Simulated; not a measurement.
# Density of states of ZnSnN₂ by RPBE and r²SCAN

ZnSnN₂, orthorhombic, space group Pna2₁ (No. 33), a = 5.854 Å, b = 6.737 Å and c = 5.481 Å. The same cell was run with RPBE and r²SCAN. Each set counts from its own valence-band top. Curves are smoothed (Gaussian, σ = 0.1 eV).

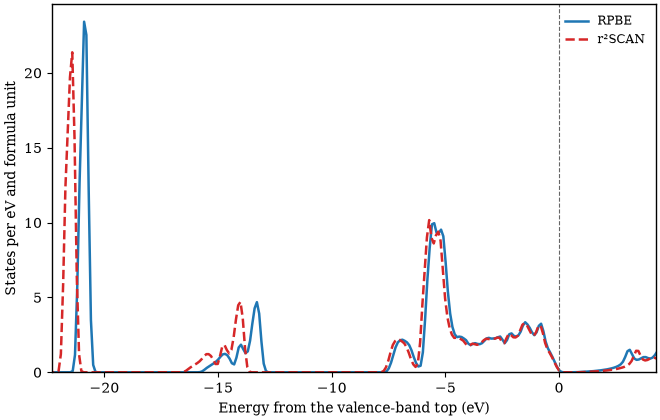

Means are taken over the group of filled bands that holds most of a shell.

| level | gap (eV) | mean energy of filled Sn 4d (eV) | mean energy of filled Zn 3d (eV) | mean energy of filled N 2p (eV) |
| --- | --- | --- | --- | --- |
| RPBE | 0.26 | −20.89 | −4.98 | −3.01 |
| r²SCAN | 0.51 | −21.50 | −5.11 | −3.10 |

The gap is 0.26 eV wider with r²SCAN. Counted from the valence-band top, the filled Sn 4d states lie at −20.89 eV on average with RPBE and at −21.50 eV with r²SCAN.

Spin–orbit coupling is left out; with Sn it would split and shift some states.

Unless a measurement is named, the values are calculated.

What the underlying runs cost (SCF, bands and DOS, ZnSnN2, 16 atoms, k-mesh 4×4×4, dense mesh 8×6×8), all on 4 threads of AMD EPYC 7B13 (Zen 3), shared host:

| level | cutoff | wall time |
| --- | --- | --- |
| RPBE | 420 eV | 1.8 min |
| r2SCAN | 500 eV | 2.8 min |
